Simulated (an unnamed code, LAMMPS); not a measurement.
# Site preference of F in place of O in glassy 68B2O3-32K2O (mol %) (83 atoms)

Aim: make F in place of O at several sites of glassy 68B2O3-32K2O (mol %) (83 atoms), relax each, and compare their energies.

Program: the unnamed code. Level of theory: Kohn-Sham DFT, revPBE, PAW (set soft_2), plane waves. Results are calculated unless marked as measured.

### 1. Starting point

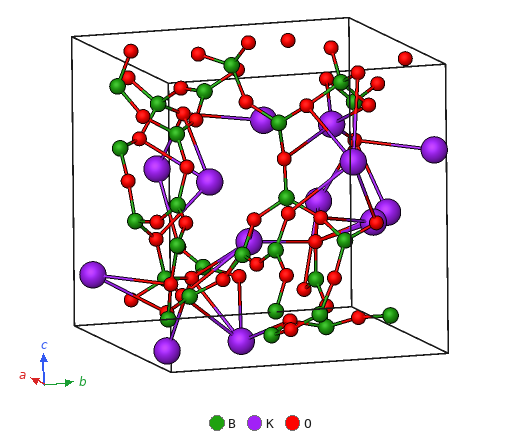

Start, viewed slightly off an axis; boron green, potassium purple, oxygen red. Bonds to atoms that aren't drawn are left out. Some periodic images of atoms are drawn too.

The cell holds 83 atoms: 26 B, 12 K and 45 O. Cell: a = 10.412 Å, b = 10.412 Å, c = 10.412 Å, α = 90.0°, β = 90.0°, γ = 90.0°. 83 atoms (26 B, 12 K, 45 O) placed at random at 2.19 g/cm³, melted at 3000 K for 20 ps at fixed volume with the Buckingham and Coulomb pair potential of Guillot and Sator (Geochim. Cosmochim. Acta 71, 1249 (2007)) with the boron terms of Wang et al. (J. Non-Cryst. Solids 498, 294 (2018)). Quenched from 3000 K to 300 K at 100 K/ps and fixed volume, held 10 ps at zero pressure, then minimised at fixed cell.

What the set-up can't give: The quench rate of 100 K/ps far exceeds what a furnace or splat quench reaches, so expect more defects and frozen-in strain than in a real sample. The network of bonds at the start is that of the classical potential that made the cell, and needn't be the one that DFT or experiment would give. Only the Γ point is sampled, in a cell whose shortest periodic width is 10 Å.

### 2. Single point at the start

A single point comes first, to see the forces before anything moves.

Contents of input.yaml:

```yaml
crystal:
  lattice:
    - [10.41178, 0.0, 0.0]
    - [0.0, 10.41178, 0.0]
    - [0.0, 0.0, 10.41178]
  atoms:
    - { symbol: B, position: [0.62407, 0.09273, 0.41654] }
    - { symbol: B, position: [0.97746, 0.71876, 0.00684] }
    - { symbol: B, position: [0.62419, 0.28584, 0.14321] }
    - { symbol: B, position: [0.85517, 0.28789, 0.02731] }
    - { symbol: B, position: [0.3192, 0.67159, 0.06141] }
    - { symbol: B, position: [0.17745, 0.18054, 0.32383] }
    - { symbol: B, position: [0.17215, 0.72858, 0.85959] }
    - { symbol: B, position: [0.87859, 0.12135, 0.83971] }
    - { symbol: B, position: [0.84153, 0.52062, 0.89211] }
    - { symbol: B, position: [0.40904, 0.10394, 0.85574] }
    - { symbol: B, position: [0.15685, 0.57954, 0.25826] }
    - { symbol: B, position: [0.58264, 0.02598, 0.67929] }
    - { symbol: B, position: [0.76808, 0.66308, 0.69569] }
    - { symbol: B, position: [0.75308, 0.28964, 0.68344] }
    - { symbol: B, position: [0.65962, 0.65087, 0.45448] }
    - { symbol: B, position: [0.79184, 0.30375, 0.43091] }
    - { symbol: B, position: [0.64306, 0.85444, 0.29648] }
    - { symbol: B, position: [0.4064, 0.93418, 0.0697] }
    - { symbol: B, position: [0.98857, 0.36966, 0.25526] }
    - { symbol: B, position: [0.70384, 0.50552, 0.25982] }
    - { symbol: B, position: [0.53874, 0.55036, 0.00587] }
    - { symbol: B, position: [0.67497, 0.77251, 0.04123] }
    - { symbol: B, position: [0.5633, 0.32538, 0.85959] }
    - { symbol: B, position: [0.77571, 0.89118, 0.81954] }
    - { symbol: B, position: [0.43174, 0.1319, 0.24616] }
    - { symbol: B, position: [0.88176, 0.68667, 0.23551] }
    - { symbol: K, position: [0.41094, 0.42829, 0.35729] }
    - { symbol: K, position: [0.34476, 0.854, 0.40792] }
    - { symbol: K, position: [0.0088, 0.54019, 0.55505] }
    - { symbol: K, position: [0.12391, 0.38495, 0.82643] }
    - { symbol: K, position: [0.36144, 0.27114, 0.58242] }
    - { symbol: K, position: [0.89234, 0.97372, 0.52036] }
    - { symbol: K, position: [0.12807, 0.03057, 0.05177] }
    - { symbol: K, position: [0.25883, 0.34388, 0.04334] }
    - { symbol: K, position: [0.10254, 0.82155, 0.48341] }
    - { symbol: K, position: [0.45752, 0.74597, 0.73518] }
    - { symbol: K, position: [0.8897, 0.02995, 0.19223] }
    - { symbol: K, position: [0.13245, 0.00232, 0.68196] }
    - { symbol: O, position: [0.29858, 0.18095, 0.26564] }
    - { symbol: O, position: [0.835, 0.19721, 0.73746] }
    - { symbol: O, position: [0.04913, 0.49945, 0.24594] }
    - { symbol: O, position: [0.27875, 0.14917, 0.83956] }
    - { symbol: O, position: [0.69588, 0.65661, 0.58302] }
    - { symbol: O, position: [0.6647, 0.53513, 0.38579] }
    - { symbol: O, position: [0.62025, 0.06686, 0.55716] }
    - { symbol: O, position: [0.2099, 0.59776, 0.37899] }
    - { symbol: O, position: [0.6658, 0.95268, 0.75433] }
    - { symbol: O, position: [0.79474, 0.5881, 0.20724] }
    - { symbol: O, position: [0.66721, 0.97674, 0.3454] }
    - { symbol: O, position: [0.49397, 0.12205, 0.3727] }
    - { symbol: O, position: [0.8779, 0.98834, 0.82972] }
    - { symbol: O, position: [0.07277, 0.78001, 0.93501] }
    - { symbol: O, position: [0.9171, 0.18423, 0.95091] }
    - { symbol: O, position: [0.51099, 0.22, 0.169] }
    - { symbol: O, position: [0.88093, 0.36359, 0.35056] }
    - { symbol: O, position: [0.14235, 0.0814, 0.40508] }
    - { symbol: O, position: [0.46168, 0.0538, 0.73002] }
    - { symbol: O, position: [0.42294, 0.00545, 0.18228] }
    - { symbol: O, position: [0.09136, 0.28001, 0.29856] }
    - { symbol: O, position: [0.78424, 0.33592, 0.56163] }
    - { symbol: O, position: [0.41459, 0.99892, 0.95218] }
    - { symbol: O, position: [0.81442, 0.78064, 0.73957] }
    - { symbol: O, position: [0.54965, 0.44019, 0.92925] }
    - { symbol: O, position: [0.65709, 0.82003, 0.16652] }
    - { symbol: O, position: [0.63903, 0.41174, 0.19078] }
    - { symbol: O, position: [0.94622, 0.74732, 0.13394] }
    - { symbol: O, position: [0.8314, 0.39726, 0.94034] }
    - { symbol: O, position: [0.36779, 0.80509, 0.07748] }
    - { symbol: O, position: [0.73871, 0.84436, 0.9479] }
    - { symbol: O, position: [0.79355, 0.55472, 0.77086] }
    - { symbol: O, position: [0.62853, 0.65106, 0.00374] }
    - { symbol: O, position: [0.16991, 0.72938, 0.72751] }
    - { symbol: O, position: [0.42512, 0.57806, 0.07188] }
    - { symbol: O, position: [0.63995, 0.32001, 0.74875] }
    - { symbol: O, position: [0.71338, 0.20187, 0.39142] }
    - { symbol: O, position: [0.72931, 0.23973, 0.07406] }
    - { symbol: O, position: [0.93851, 0.32736, 0.13181] }
    - { symbol: O, position: [0.61366, 0.75759, 0.38648] }
    - { symbol: O, position: [0.26732, 0.66306, 0.92792] }
    - { symbol: O, position: [0.92195, 0.60991, 0.95139] }
    - { symbol: O, position: [0.21656, 0.63732, 0.15243] }
    - { symbol: O, position: [0.49229, 0.2158, 0.8895] }
    - { symbol: O, position: [0.88476, 0.7348, 0.35911] }
kpoints:
  mp_grid: { grid: [1, 1, 1] }
hamiltonian:
  xc: revpbe
scf:
  occupations: { method: fixed }
output:
  forces: true
```

Command:

```
dft run input.yaml --threads 4 --pin off --max-ram 8192MiB --backend cpu --events-out ev --progress --plain --runs-dir out
```

Numbers of over 12 decimals in the logs are rounded to 6 here.

The program printed:

```text
[...]
Pseudopotentials: kind: paw
Pseudopotential: B, paw, valence charge 3, recommended cutoff 420 eV (normal), B.paw
Pseudopotential: K, paw, valence charge 9, recommended cutoff 420 eV (normal), K.paw
Pseudopotential: O, paw, valence charge 6, recommended cutoff 420 eV (normal), O.paw
[... 5 lines on functional and potentials left out ...]
Crystal: 83 atoms, lattice volume = 1128.691 Å³
Basis set: ecut = 420 eV, 22119 PW (Γ), exchange–correlation on 144×144×144 points (8 copies of the dense FFT grid, shifted against one another)
Bands: 311, of which v1, the nominal top of the filled ones, is band 228 counted from 1 (227 counted from 0)
Symmetry: 1 space group operations
Space group: P1 (ITA 1), of the structure as read, at distance tolerance 1.0e-4 Å
k-points: 1
[... 10 lines on functional and potentials left out ...]
Initial density: superposition of atomic densities (neutral atoms: chi_scale 0, normalization atom), corrected by the library's trained network
Initial wavefunctions: pseudopotential atomic-orbital guess
[...]
SCF iter   1: F=—  HF=-48219.764323 eV  |F-HF|=—  |Δ(HF+E_count)|=         —  Δρ=4.92e-3  dr2=4.20e-1  ethr=1.77e-3  ⟨swp⟩=6.0  Hψ=1003  notcnv=0  defer=81
preconditioner: auto → Resta (q_TF=auto, 2.346 Å⁻¹)  ε∞=3.0  [insulator: Δε(μ)=2.153 eV  Ē_g=16.317 eV  n_scr=250 (ndim 8)  ℏωp=23.0 eV  f_vac=0.153  ε∞_Penn≈3.0]
SCF iter   2: F=—  HF=-48219.712674 eV  |F-HF|=—  |Δ(HF+E_count)|=   5.16e-2  Δρ=2.53e-3  dr2=1.01e-1  ethr=9.22e-5  ⟨swp⟩=3.0  Hψ=422  notcnv=0  defer=81
SCF iter   3: F=—  HF=-48219.714860 eV  |F-HF|=—  |Δ(HF+E_count)|=   2.19e-3  Δρ=1.22e-3  dr2=3.31e-2  ethr=2.21e-5  ⟨swp⟩=4.0  Hψ=409  notcnv=0  defer=66
automatic band count: iteration 3 solves 296 bands in place of 311: the levels show a gap, and the empty bands left out lie too high to hold charge; the band table lists the bands solved (type scf.n_extra_bands for more)
SCF iter   4: F=—  HF=-48219.717016 eV  |F-HF|=—  |Δ(HF+E_count)|=   2.16e-3  Δρ=5.49e-4  dr2=4.51e-3  ethr=7.27e-6  ⟨swp⟩=5.0  Hψ=413  notcnv=0  defer=66
SCF iter   5: F=—  HF=-48219.718759 eV  |F-HF|=—  |Δ(HF+E_count)|=   1.74e-3  Δρ=2.92e-4  dr2=1.14e-3  ethr=9.89e-7  ⟨swp⟩=4.0  Hψ=415  notcnv=0  defer=66
[...]
SCF iter  10: F=—  HF=-48219.721321 eV  |F-HF|=—  |Δ(HF+E_count)|=   7.65e-7  Δρ=3.20e-6  dr2=1.13e-7  ethr=2.06e-10  ⟨swp⟩=2.0  Hψ=414  notcnv=0  defer=66
SCF iter  11: F=-48219.721321 eV  HF=-48219.721321 eV  |F-HF|=2.64e-8  |Δ(HF+E_count)|=   2.48e-7  Δρ=1.24e-6  dr2=1.72e-8  ethr=2.19e-11  ⟨swp⟩=5.0  Hψ=861  notcnv=0
SCF 1 converged in 11 iterations: F = -48219.721321 eV  dr2 = 1.72e-8
[...]
SCF converged after 11 iterations
Free energy (F): -48219.721321 eV
Harris-Foulkes:  -48219.721321 eV  (|F-HF|=2.64e-8)
Internal energy: -48219.721321 eV  (E = F + TS)
E sigma→0 (E₀):  -48219.721321 eV
Fermi energy:    4.095509 eV
--- Per-component energies (eV) ---
[...]
Σ components = -48219.721321   (vs F -48219.721321, Δ=0.00e0)
--- Forces (eV/Å), atoms counted from 1 ---
  atom   1  B     -1.61467130     0.50520669     0.17150979
  atom   2  B     -0.24803563    -1.99420664    -0.25871700
  atom   3  B      0.77077581    -1.22246477     0.15649127
  atom   4  B     -0.54446603     1.97255418     1.80592488
[...]
atom  83  O      1.09678282     0.40485157    -0.56649561
  max |Σ_I F_I| component: 3.08e-5 eV/Å
```

The job ended after 15 s (4 threads of Arm Neoverse N1, shared host; peak memory 1.2 GiB).

The r.m.s. force at the start is 0.93 eV/Å.

### 3. Relaxation

The atoms are relaxed in the fixed cell, aiming at the force tolerance of the input.

Contents of input.yaml:

```yaml
crystal:
  lattice:
    - [10.41178, 0.0, 0.0]
    - [0.0, 10.41178, 0.0]
    - [0.0, 0.0, 10.41178]
  atoms:
    [... the 83 atom lines of step 2 ...]
kpoints:
  mp_grid: { grid: [1, 1, 1] }
hamiltonian:
  xc: revpbe
scf:
  occupations: { method: fixed }
output:
  forces: true
relax:
  f_tol: 0.05
  max_steps: 120
```

The program printed:

```text
[...]
Crystal: 83 atoms, lattice volume = 1128.691 Å³
Basis set: ecut = 420 eV, 22119 PW (Γ), exchange–correlation on 144×144×144 points (8 copies of the dense FFT grid, shifted against one another)
Bands: 311, of which v1, the nominal top of the filled ones, is band 228 counted from 1 (227 counted from 0)
Symmetry: 1 space group operations
[...]
k-points: 1
[...]
SCF iter   1: F=—  HF=-48219.764326 eV  |F-HF|=—  |Δ(HF+E_count)|=         —  Δρ=4.92e-3  dr2=4.20e-1  ethr=1.77e-3  ⟨swp⟩=6.0  Hψ=1003  notcnv=0  defer=81
[...]
SCF iter   8: F=-48219.721318 eV  HF=-48219.721313 eV  |F-HF|=5.19e-6  |Δ(HF+E_count)|=   2.72e-5  Δρ=1.81e-5  dr2=3.69e-6  ethr=5.33e-9  ⟨swp⟩=4.0  Hψ=781  notcnv=0
SCF 1 converged in 8 iterations: F = -48219.721318 eV  dr2 = 3.69e-6
[...]
relax step   1: F+E_penalty+E_count = -48219.72131833 eV  Δ(F+E_penalty+E_count) = +0.000e0 eV  max|allowed force component| = 2.577e0 eV/Å  Δτ_max = 0.0000 Å  (8 SCF iters, dr2 threshold 6.25e-5 eV, accepted)
[... from here on, the SCF cycles and remarks between the steps are left out ...]
relax step   2: F+E_penalty+E_count = -48223.73931487 eV  Δ(F+E_penalty+E_count) = -4.018e0 eV  max|allowed force component| = 1.487e0 eV/Å  Δτ_max = 0.1949 Å  (7 SCF iters, dr2 threshold 1.00e-4 eV, accepted)
relax step   3: F+E_penalty+E_count = -48225.78202114 eV  Δ(F+E_penalty+E_count) = -2.043e0 eV  max|allowed force component| = 7.901e-1 eV/Å  Δτ_max = 0.1907 Å  (7 SCF iters, dr2 threshold 1.00e-4 eV, accepted)
relax step   4: F+E_penalty+E_count = -48226.57117612 eV  Δ(F+E_penalty+E_count) = -7.892e-1 eV  max|allowed force component| = 1.029e0 eV/Å  Δτ_max = 0.1932 Å  (7 SCF iters, dr2 threshold 1.00e-4 eV, accepted)
relax step   5: F+E_penalty+E_count = -48227.17624944 eV  Δ(F+E_penalty+E_count) = -6.051e-1 eV  max|allowed force component| = 6.200e-1 eV/Å  Δτ_max = 0.1919 Å  (7 SCF iters, dr2 threshold 1.00e-4 eV, accepted)
relax step   6: F+E_penalty+E_count = -48227.58875664 eV  Δ(F+E_penalty+E_count) = -4.125e-1 eV  max|allowed force component| = 4.731e-1 eV/Å  Δτ_max = 0.2000 Å  (7 SCF iters, dr2 threshold 1.00e-4 eV, accepted)
relax step   7: F+E_penalty+E_count = -48227.86344852 eV  Δ(F+E_penalty+E_count) = -2.747e-1 eV  max|allowed force component| = 4.687e-1 eV/Å  Δτ_max = 0.1946 Å  (7 SCF iters, dr2 threshold 8.13e-5 eV, accepted)
relax step   8: F+E_penalty+E_count = -48228.08598905 eV  Δ(F+E_penalty+E_count) = -2.225e-1 eV  max|allowed force component| = 3.783e-1 eV/Å  Δτ_max = 0.2000 Å  (7 SCF iters, dr2 threshold 1.00e-4 eV, accepted)
relax step   9: F+E_penalty+E_count = -48228.18941321 eV  Δ(F+E_penalty+E_count) = -1.034e-1 eV  max|allowed force component| = 5.036e-1 eV/Å  Δτ_max = 0.1976 Å  (7 SCF iters, dr2 threshold 9.32e-5 eV, accepted)
relax step  10: F+E_penalty+E_count = -48228.30191121 eV  Δ(F+E_penalty+E_count) = -1.125e-1 eV  max|allowed force component| = 2.493e-1 eV/Å  Δτ_max = 0.2000 Å  (7 SCF iters, dr2 threshold 1.00e-4 eV, accepted)
relax step  11: F+E_penalty+E_count = -48228.34540438 eV  Δ(F+E_penalty+E_count) = -4.349e-2 eV  max|allowed force component| = 3.218e-1 eV/Å  Δτ_max = 0.1352 Å  (7 SCF iters, dr2 threshold 1.52e-5 eV, accepted)
relax step  12: F+E_penalty+E_count = -48228.38571087 eV  Δ(F+E_penalty+E_count) = -4.031e-2 eV  max|allowed force component| = 2.333e-1 eV/Å  Δτ_max = 0.0665 Å  (6 SCF iters, dr2 threshold 2.54e-5 eV, accepted)
relax step  13: F+E_penalty+E_count = -48228.47863714 eV  Δ(F+E_penalty+E_count) = -9.293e-2 eV  max|allowed force component| = 1.946e-1 eV/Å  Δτ_max = 0.2000 Å  (7 SCF iters, dr2 threshold 2.86e-5 eV, accepted)
relax step  14: F+E_penalty+E_count = -48228.56136315 eV  Δ(F+E_penalty+E_count) = -8.273e-2 eV  max|allowed force component| = 3.285e-1 eV/Å  Δτ_max = 0.1985 Å  (7 SCF iters, dr2 threshold 1.99e-5 eV, accepted)
relax step  15: F+E_penalty+E_count = -48228.62442242 eV  Δ(F+E_penalty+E_count) = -6.306e-2 eV  max|allowed force component| = 5.309e-1 eV/Å  Δτ_max = 0.1988 Å  (7 SCF iters, dr2 threshold 7.51e-5 eV, accepted)
relax step  16: F+E_penalty+E_count = -48228.76742808 eV  Δ(F+E_penalty+E_count) = -1.430e-1 eV  max|allowed force component| = 9.339e-1 eV/Å  Δτ_max = 0.1356 Å  (7 SCF iters, dr2 threshold 1.00e-4 eV, accepted)
relax step  17: F+E_penalty+E_count = -48228.93302275 eV  Δ(F+E_penalty+E_count) = -1.656e-1 eV  max|allowed force component| = 1.321e0 eV/Å  Δτ_max = 0.1931 Å  (7 SCF iters, dr2 threshold 1.00e-4 eV, accepted)
relax step  18: F+E_penalty+E_count = -48229.15505866 eV  Δ(F+E_penalty+E_count) = -2.220e-1 eV  max|allowed force component| = 8.470e-1 eV/Å  Δτ_max = 0.2000 Å  (6 SCF iters, dr2 threshold 1.00e-4 eV, accepted)
relax step  19: F+E_penalty+E_count = -48229.38534420 eV  Δ(F+E_penalty+E_count) = -2.303e-1 eV  max|allowed force component| = 3.854e-1 eV/Å  Δτ_max = 0.1952 Å  (6 SCF iters, dr2 threshold 1.00e-4 eV, accepted)
relax step  20: F+E_penalty+E_count = -48229.56043329 eV  Δ(F+E_penalty+E_count) = -1.751e-1 eV  max|allowed force component| = 4.135e-1 eV/Å  Δτ_max = 0.1984 Å  (7 SCF iters, dr2 threshold 3.08e-5 eV, accepted)
relax step  21: F+E_penalty+E_count = -48229.69319488 eV  Δ(F+E_penalty+E_count) = -1.328e-1 eV  max|allowed force component| = 3.520e-1 eV/Å  Δτ_max = 0.1950 Å  (7 SCF iters, dr2 threshold 3.54e-5 eV, accepted)
relax step  22: F+E_penalty+E_count = -48229.81305813 eV  Δ(F+E_penalty+E_count) = -1.199e-1 eV  max|allowed force component| = 3.250e-1 eV/Å  Δτ_max = 0.2000 Å  (6 SCF iters, dr2 threshold 8.98e-5 eV, accepted)
relax step  23: F+E_penalty+E_count = -48229.95987068 eV  Δ(F+E_penalty+E_count) = -1.468e-1 eV  max|allowed force component| = 4.968e-1 eV/Å  Δτ_max = 0.1935 Å  (6 SCF iters, dr2 threshold 7.66e-5 eV, accepted)
relax step  24: F+E_penalty+E_count = -48230.18995475 eV  Δ(F+E_penalty+E_count) = -2.301e-1 eV  max|allowed force component| = 8.393e-1 eV/Å  Δτ_max = 0.1956 Å  (7 SCF iters, dr2 threshold 1.00e-4 eV, accepted)
relax step  25: F+E_penalty+E_count = -48230.48139445 eV  Δ(F+E_penalty+E_count) = -2.914e-1 eV  max|allowed force component| = 8.455e-1 eV/Å  Δτ_max = 0.1910 Å  (7 SCF iters, dr2 threshold 1.00e-4 eV, accepted)
relax step  26: F+E_penalty+E_count = -48230.33693983 eV  Δ(F+E_penalty+E_count) = +1.445e-1 eV  max|allowed force component| = 2.698e0 eV/Å  Δτ_max = 0.1947 Å  (7 SCF iters, dr2 threshold 1.00e-4 eV, rejected (line search))
relax step  27: F+E_penalty+E_count = -48230.57615697 eV  Δ(F+E_penalty+E_count) = -9.476e-2 eV  max|allowed force component| = 6.966e-1 eV/Å  Δτ_max = 0.0949 Å  (10 SCF iters, accepted)
relax step  28: F+E_penalty+E_count = -48230.60764329 eV  Δ(F+E_penalty+E_count) = -3.149e-2 eV  max|allowed force component| = 3.866e-1 eV/Å  Δτ_max = 0.1000 Å  (5 SCF iters, dr2 threshold 1.00e-4 eV, accepted)
relax step  29: F+E_penalty+E_count = -48230.62919251 eV  Δ(F+E_penalty+E_count) = -2.155e-2 eV  max|allowed force component| = 3.601e-1 eV/Å  Δτ_max = 0.1476 Å  (6 SCF iters, dr2 threshold 4.60e-5 eV, accepted)
relax step  30: F+E_penalty+E_count = -48230.64073636 eV  Δ(F+E_penalty+E_count) = -1.154e-2 eV  max|allowed force component| = 2.280e-1 eV/Å  Δτ_max = 0.0985 Å  (5 SCF iters, dr2 threshold 3.99e-5 eV, accepted)
relax step  31: F+E_penalty+E_count = -48230.63356808 eV  Δ(F+E_penalty+E_count) = +7.168e-3 eV  max|allowed force component| = 1.733e-1 eV/Å  Δτ_max = 0.2000 Å  (7 SCF iters, dr2 threshold 2.08e-5 eV, rejected (line search))
relax step  32: F+E_penalty+E_count = -48230.65754735 eV  Δ(F+E_penalty+E_count) = -1.681e-2 eV  max|allowed force component| = 1.185e-1 eV/Å  Δτ_max = 0.0682 Å  (9 SCF iters, accepted)
relax step  33: F+E_penalty+E_count = -48230.66633650 eV  Δ(F+E_penalty+E_count) = -8.789e-3 eV  max|allowed force component| = 1.376e-1 eV/Å  Δτ_max = 0.1000 Å  (7 SCF iters, dr2 threshold 3.79e-6 eV, accepted)
relax step  34: F+E_penalty+E_count = -48230.67405789 eV  Δ(F+E_penalty+E_count) = -7.721e-3 eV  max|allowed force component| = 6.146e-2 eV/Å  Δτ_max = 0.0373 Å  (5 SCF iters, dr2 threshold 5.11e-6 eV, accepted)
relax step  35: F+E_penalty+E_count = -48230.67267765 eV  Δ(F+E_penalty+E_count) = +1.380e-3 eV  max|allowed force component| = 1.186e-1 eV/Å  Δτ_max = 0.2000 Å  (9 SCF iters, rejected (line search))
relax step  36: F+E_penalty+E_count = -48230.68488591 eV  Δ(F+E_penalty+E_count) = -1.083e-2 eV  max|allowed force component| = 3.786e-2 eV/Å  Δτ_max = 0.0975 Å  (9 SCF iters, accepted)
relax step  37: F+E_penalty+E_count = -48230.68243318 eV  Δ(F+E_penalty+E_count) = +2.453e-3 eV  max|allowed force component| = 1.672e-1 eV/Å  Δτ_max = 0.0671 Å  (8 SCF iters, rejected (line search))
relax step  38: F+E_penalty+E_count = -48230.68677093 eV  Δ(F+E_penalty+E_count) = -1.885e-3 eV  max|allowed force component| = 3.690e-2 eV/Å  Δτ_max = 0.0332 Å  (8 SCF iters, accepted)
SCF converged after 8 iterations
Free energy (F): -48230.686771 eV
[...]
Internal energy: -48230.686771 eV  (E = F + TS)
E sigma→0 (E₀):  -48230.686771 eV
Fermi energy:    3.317845 eV
[...]
--- Forces (eV/Å), atoms counted from 1 ---
  atom   1  B      0.00713718     0.00625386     0.00082032
  atom   2  B     -0.01938087    -0.00304042     0.00289840
  atom   3  B     -0.00584148    -0.00338189    -0.01726757
  atom   4  B     -0.01928575    -0.00385336    -0.00535030
  atom   5  B      0.00187161    -0.00346893    -0.00536960
  atom   6  B     -0.02230082     0.02258965     0.03018410
  atom   7  B     -0.02179170    -0.00881572    -0.01484688
  atom   8  B     -0.00196779    -0.01408117    -0.00090363
  atom   9  B      0.01547867    -0.01082655    -0.00026922
  atom  10  B      0.01140615    -0.00113597    -0.00395642
  atom  11  B     -0.03690089     0.01162465     0.00206471
  atom  12  B      0.01906085     0.00908208    -0.00182516
  atom  13  B     -0.01322326    -0.01996965     0.01025090
  atom  14  B     -0.01898284    -0.00644039    -0.01738624
[...]
atom  82  O      0.00576723    -0.00240556    -0.00067892
  atom  83  O     -0.00500753     0.00252975    -0.00243673
  max |Σ_I F_I| component: 4.54e-5 eV/Å
--- Relaxed structure (38 steps of the walk, 34 accepted, 0 SCFs on fresh bases) ---
  F+E_penalty+E_count = -48230.68677093 eV   max|allowed force component| = 3.690e-2 eV/Å
  atoms:
    - { symbol: B, position: [0.629148, 0.039529, 0.417243] }
    - { symbol: B, position: [0.964649, 0.712301, 0.030895] }
    - { symbol: B, position: [0.657355, 0.293091, 0.184417] }
    - { symbol: B, position: [0.870118, 0.314949, 0.022273] }
[...]
- { symbol: O, position: [0.842322, 0.716758, 0.368382] }
```

It took 7.2 min on 4 threads; peak memory 1.2 GiB.

The relaxation converged after 38 steps, 11.0 eV below its start, with a largest force component of 0.037 eV/Å.

(Continued in part 2 of 3.)

[Logs are printed without paths, hosts, clocks, repeated set-up lines and the standing remarks that a program may print on its own settings, such as how far it seeks lower states.]

[Hosts, paths, dates, database ids (printed as entryN), source tags and the programs' standing remarks are cut or masked in the printed files.]
